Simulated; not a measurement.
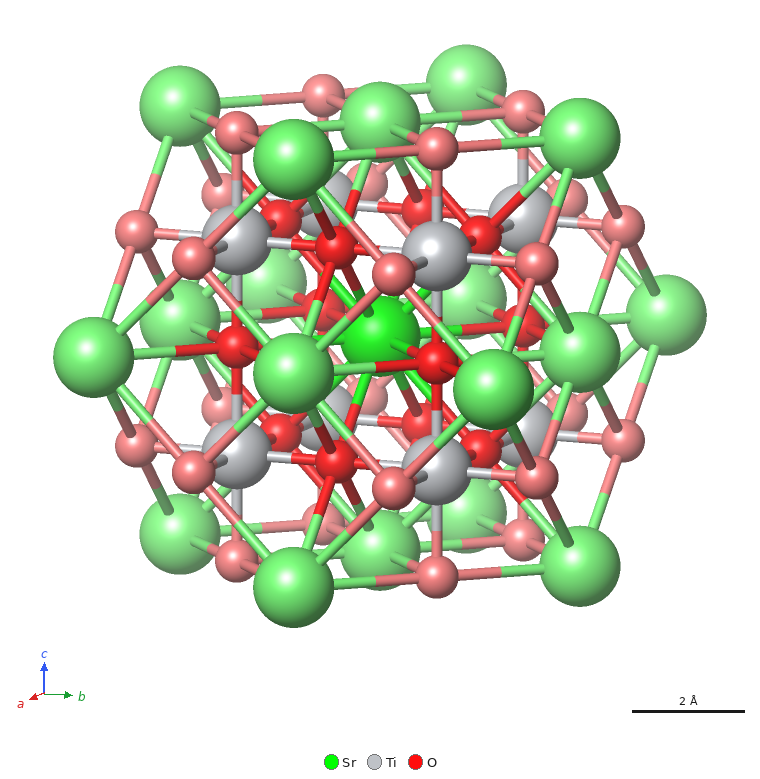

**Figure 1.** The input geometry (ball-and-stick view of the cell of the calculation, seen slightly off an axis; neighbours outside the cell are drawn fainter).

## Run report: SrTiO$_{3}$, dielectric-response calculation

SrTiO$_{3}$ (Pm-3m, 5 atoms in the cell), computed with DFT PBE, scalar-relativistic, plane waves, PAW, no spin polarisation.

The structure derives from an entry of the Crystallography Open Database.

## Input file
```yaml
crystal:
  lattice:
    - [3.90528, 0.0, 0.0]
    - [0.0, 3.90528, 0.0]
    - [0.0, 0.0, 3.90528]
  atoms:
    - { symbol: Sr, position: [0.5, 0.5, 0.5] }
    - { symbol: Ti, position: [0.0, 0.0, 0.0] }
    - { symbol: O, position: [0.5, 0.0, 0.0] }
    - { symbol: O, position: [0.0, 0.5, 0.0] }
    - { symbol: O, position: [0.0, 0.0, 0.5] }
basis:
  ecutwfc: 420
  ecutrho_ratio: 4
kpoints:
  mp_grid: { grid: [6, 6, 6] }
hamiltonian:
  xc: pbe
scf:
  occupations: { method: fixed }
output:
  forces: true
  stress: false
  eigenvalues: true
dielectric:
  field_mesh: kpoints
```

Launch command:
```bash
dft run input.yaml --threads 8 --pin off --max-ram 22528MiB --backend cpu --events-out ev --progress --plain --runs-dir out
```

## Output
```
Engine: dft, aarch64-unknown-linux-gnu
Pseudopotentials: kind: paw
Pseudopotential: Sr, paw, valence charge 10, recommended cutoff 420 eV (normal), Sr.paw
Pseudopotential: Ti, paw, valence charge 12, recommended cutoff 420 eV (normal), Ti.paw
Pseudopotential: O, paw, valence charge 6, recommended cutoff 420 eV (normal), O.paw
Functional definition: PBE
  parameter kappa = 0.804
  parameter beta = 0.06672455060314922
  exchange = pbe_x(kappa = kappa, mu = beta*pi^2/3)
  correlation = pbe_c(beta = beta)
Crystal: 5 atoms, lattice volume = 59.560 Å³
Basis set: ecut = 420 eV, 1189 PW (Γ), exchange–correlation on 54×54×54 points (8 copies of the dense FFT grid, shifted against one another)
Bands: 25, of which v1, the nominal top of the filled ones, is band 20 counted from 1 (19 counted from 0)
Symmetry: 48 space group operations
k-points: 40 of 216 (irreducible under 8 space group operations, time reversal used)
Non-local potential: Sr, projectors of the file, l = 0: 3, l = 1: 2, l = 2: 2
Non-local potential: Ti, projectors of the file, l = 0: 3, l = 1: 2, l = 2: 3, l = 3: 1
Non-local potential: O, projectors of the file, l = 0: 2, l = 1: 2, l = 2: 1
PAW form: soft (Blöchl's): semilocal exchange-correlation on the pseudo side does not see the compensation charge
PAW one-centre angular grid: Sr, 110 points (default); XC on 64 Gauss nodes
PAW one-centre angular grid: Ti, 590 points (default); XC on 64 Gauss nodes
PAW one-centre angular grid: O, 110 points (default); XC on 64 Gauss nodes
Initial density: superposition of atomic densities (neutral atoms: chi_scale 0, normalization atom), corrected by the library's trained network
Initial wavefunctions: pseudopotential atomic-orbital guess
Functional: x = pbe(κ = 0.804, μ = 0.2195149727645171), c = pbe(β = 0.06672455060314922)
SCF iter   1: F=—  HF=-7754.466121 eV  |F-HF|=—  |Δ(HF+E_count)|=         —  Δρ=1.97e-3  dr2=1.22e-3  ethr=1.77e-3  ⟨swp⟩=4.5  Hψ=4274  notcnv=0  defer=95
preconditioner: auto → Resta (q_TF=auto, 2.553 Å⁻¹)  ε∞=5.6  [insulator: Δε(μ)=1.868 eV  Ē_g=12.258 eV  n_scr=18 (ndim 8)  ℏωp=26.4 eV  f_vac=0.000  ε∞_Penn≈5.6]
SCF iter   2: F=—  HF=-7754.468066 eV  |F-HF|=—  |Δ(HF+E_count)|=   1.94e-3  Δρ=1.03e-3  dr2=2.72e-4  ethr=3.05e-6  ⟨swp⟩=3.3  Hψ=2536  notcnv=0  defer=113
SCF iter   3: F=—  HF=-7754.468128 eV  |F-HF|=—  |Δ(HF+E_count)|=   6.21e-5  Δρ=5.22e-4  dr2=4.20e-5  ethr=6.81e-7  ⟨swp⟩=2.0  Hψ=1427  notcnv=0  defer=110
SCF iter   4: F=—  HF=-7754.468171 eV  |F-HF|=—  |Δ(HF+E_count)|=   4.32e-5  Δρ=2.16e-4  dr2=6.45e-6  ethr=1.05e-7  ⟨swp⟩=2.4  Hψ=1522  notcnv=0  defer=80
SCF iter   5: F=—  HF=-7754.468172 eV  |F-HF|=—  |Δ(HF+E_count)|=   7.69e-7  Δρ=4.61e-5  dr2=4.99e-7  ethr=1.61e-8  ⟨swp⟩=2.5  Hψ=1575  notcnv=0  defer=49
SCF iter   6: F=—  HF=-7754.468179 eV  |F-HF|=—  |Δ(HF+E_count)|=   7.39e-6  Δρ=9.13e-6  dr2=5.81e-8  ethr=1.25e-9  ⟨swp⟩=2.4  Hψ=1539  notcnv=0  defer=47
SCF iter   7: F=—  HF=-7754.468179 eV  |F-HF|=—  |Δ(HF+E_count)|=   9.37e-9  Δρ=1.93e-6  dr2=2.77e-9  ethr=1.45e-10  ⟨swp⟩=2.0  Hψ=1431  notcnv=0  defer=47
SCF iter   8: F=-7754.468179 eV  HF=-7754.468179 eV  |F-HF|=5.46e-12  |Δ(HF+E_count)|=  7.11e-10  Δρ=2.96e-7  dr2=6.12e-11  ethr=1.00e-12  ⟨swp⟩=10.9  Hψ=6395  notcnv=0
SCF 1 converged in 8 iterations: F = -7754.468179 eV  dr2 = 6.12e-11
  greatest PAW one-centre occupation: 0.999 electrons in one spin orbital (limit 2), on the Ti atom at site 1 (counted from 0), in its partial waves of l = 0
```

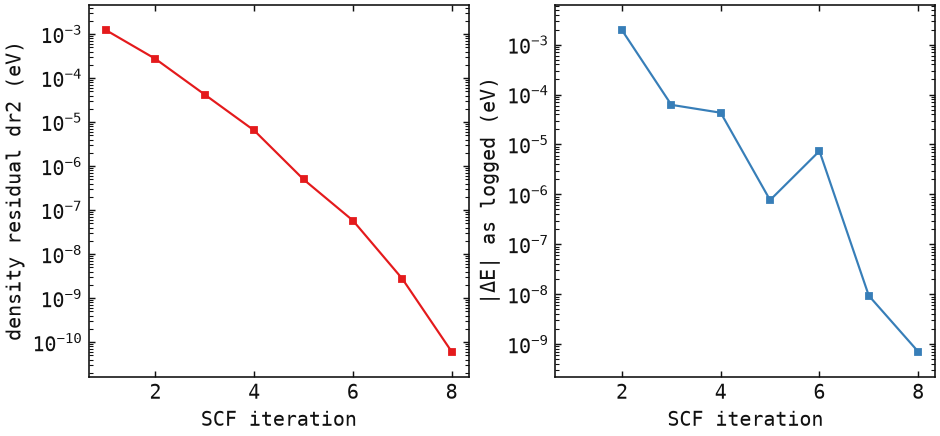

**Figure 2.** Convergence of the self-consistent field: density residual dr2 and size of the energy change against the SCF iteration. The residual falls at every step.

```
DFPT response loops at Γ: preconditioner auto → none (the input reference at scf.mixing.eps_inf says where Resta's filter doesn't serve); β = 0.50; Broyden in place of MSR1
SCF converged after 8 iterations
Free energy (F): -7754.468179 eV
Harris-Foulkes:  -7754.468179 eV  (|F-HF|=5.46e-12)
Internal energy: -7754.468179 eV  (E = F + TS)
E sigma→0 (E₀):  -7754.468179 eV
Fermi energy:    9.991411 eV
--- Per-component energies (eV) ---
  E_band       = -204.886394
  E_kinetic    = 1048.523928
  E_local      = -2384.441606  (includes V_loc(G=0)·N_el)
  E_nonlocal   = 348.035007
  E_hartree    = 834.929431
  E_xc         = -496.673954
  E_vxc        = -572.529908  (∫ρ·V_xc dr)
  E_paw        = -4213.753617  (= ΣΔE_a)
  E_vpaw       = -314.340256  (= ΣTr[D̂ρ^β])
  E_aug_tail   = 0.007572  (compensation charges beyond the density's cutoff)
  E_ewald      = -2891.094941
  E_smearing   = -0.000000  (= −TS)
  E_closure    = 0.000000  (closes the sum)
  Σ components = -7754.468179   (vs F -7754.468179, Δ=0.00e0)
--- Forces (eV/Å), atoms counted from 1 ---
  atom   1  Sr    -0.00000000     0.00000000     0.00000000
  atom   2  Ti    -0.00000000     0.00000000     0.00000000
  atom   3  O      0.00000000    -0.00000000     0.00000000
  atom   4  O      0.00000000    -0.00000000     0.00000000
  atom   5  O      0.00000000     0.00000000    -0.00000000
  max |Σ_I F_I| component: 1.21e-29 eV/Å
--- Band table (eV; the first three rows and the last of 40) ---
  k-point 0: bands = ["-46.4028", "-22.7229", "-22.6650", "-22.6650", "-22.6650", "-7.4255", "-6.4430", "-6.4430", "-4.7187", "-4.7187", "-4.7187", "7.1798", "7.1798", "7.1798", "8.8190", "8.8190", "8.8190", "9.6460", "9.6460", "9.6460", "11.8770", "11.8770", "11.8770", "14.3364", "14.3364"]
  k-point 1: bands = ["-46.4024", "-22.7596", "-22.6642", "-22.6642", "-22.6400", "-7.4418", "-6.4349", "-6.4332", "-4.7069", "-4.7069", "-4.5470", "6.8294", "7.1625", "7.1625", "8.4837", "8.4837", "8.5927", "8.8904", "9.4972", "9.4972", "11.9169", "12.4476", "12.4476", "14.3419", "15.0782"]
  k-point 2: bands = ["-46.4018", "-22.8103", "-22.6627", "-22.6627", "-22.6123", "-7.5614", "-6.4135", "-6.2543", "-4.6831", "-4.6831", "-4.2629", "6.0790", "7.1454", "7.1454", "7.8853", "7.9128", "7.9128", "8.1957", "9.3321", "9.3321", "11.9996", "13.3757", "13.3757", "14.3484", "16.1177"]
  k-point 39: bands = ["-46.3989", "-22.7293", "-22.7293", "-22.7293", "-22.6617", "-6.0796", "-6.0796", "-6.0796", "-4.9846", "-4.9846", "-4.9846", "5.3728", "5.8319", "5.8319", "6.2700", "6.2700", "6.2700", "9.9914", "9.9914", "9.9914", "14.4785", "14.4785", "14.4785", "16.9686", "16.9686"]
--- Dielectric response (ions clamped): 1 representative field direction + reference, on 40 of 216 k-points (Σ response iterations 8) ---
  k mesh reduced under 8 symmetry operations, with k and −k counted as one. Each operation leaves every solved perturbation unchanged. A smaller set is not considered because the run solves the response to a homogeneous field
  ε∞ (high-frequency dielectric tensor):
        6.218711    -0.000000     0.000000
       -0.000000     6.218711     0.000000
       -0.000000     0.000000     6.218711
  Born effective charges Z* (e; rows j = field, columns β = displacement):
    site 0:
         2.55616   -0.00000   -0.00000
         0.00000    2.55616    0.00000
        -0.00000    0.00000    2.55616
    site 1:
         7.33344    0.00000    0.00000
        -0.00000    7.33344    0.00000
         0.00000    0.00000    7.33344
    site 2:
        -5.82126   -0.00000   -0.00000
        -0.00000   -2.03417    0.00000
         0.00000    0.00000   -2.03417
    site 3:
        -2.03417   -0.00000    0.00000
         0.00000   -5.82126    0.00000
         0.00000    0.00000   -2.03417
    site 4:
        -2.03417   -0.00000    0.00000
         0.00000   -2.03417    0.00000
        -0.00000    0.00000   -5.82126
  Z* charge neutrality: 1.456e-4 e pre-enforcement
  k-mesh period / interband length: 23.4 Å / 1.63 Å = 14.38 at k = (0.0000, 0.0000, 0.0000), direct gap 2.231 eV — 14 or more, which is no proof of convergence
```

## Key numbers

- outcome: converged
- space group (tolerance 0.01 Å): Pm-3m (221)
- electrons treated: 40
- free energy: −7754.4682 eV
- Fermi energy: 9.991 eV
- gap on the k-point mesh: 1.89 eV
- largest force (length of the vector): under 0.001 eV/Å
- ε∞ (xx, yy, zz): 6.22, 6.22, 6.22
- Born charges (mean of the diagonal): Ti2 (7.33 e); all 3 O atoms (−3.30 e); Sr1 (2.56 e)
- hardware: 8 threads of Arm Neoverse V2, 128 GiB of memory available, shared host
- wall time: 3.5 s (CPU time 24 s)
- peak memory: 0.59 GiB
